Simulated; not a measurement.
# K vacancy in K₂SO₄: how the atoms around it move

A K vacancy in K₂SO₄, a crystal with space group C2/c: charge state +1, in a supercell of 55 atoms whose total spin moment was set to 2 μB. The atoms were relaxed with PBEsol.

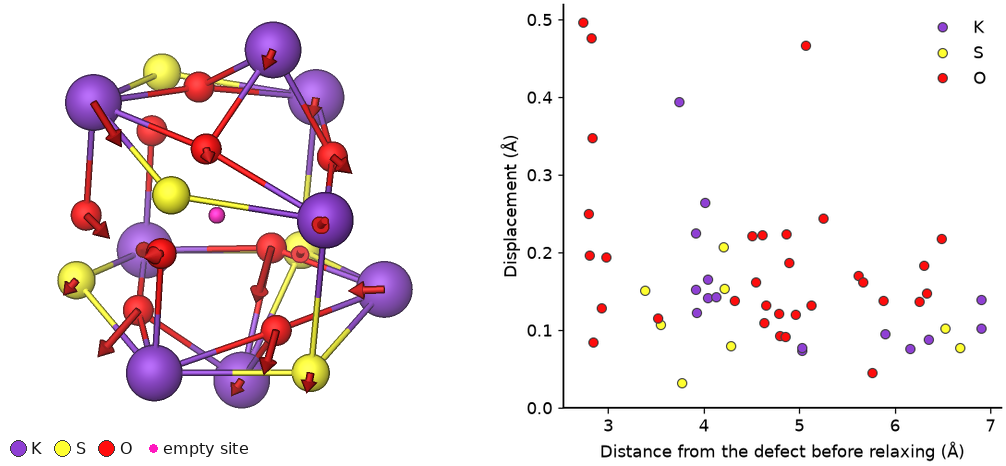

Left: the surroundings of the defect before relaxing, with arrows 3 times as long as the displacements. Right: how far each atom moves.

The nearest neighbours of the empty site are eight O. Some of them move toward it and others away: O from 2.74–2.97 Å to 2.64–3.30 Å. One K from farther out comes as near as that, 3.36 Å away. The largest displacement is 0.50 Å; beyond 4.9 Å, half the shortest distance between a defect and its periodic image, no atom moves by more than 0.47 Å.

Cost of the run (relaxation of atoms, PBEsol, spin-polarised, K15S8O32, 55 atoms, charge +1, k-mesh 1×1×1, cutoff 420 eV): 7.9 min of wall time on 4 threads of Arm Neoverse V2, shared host.
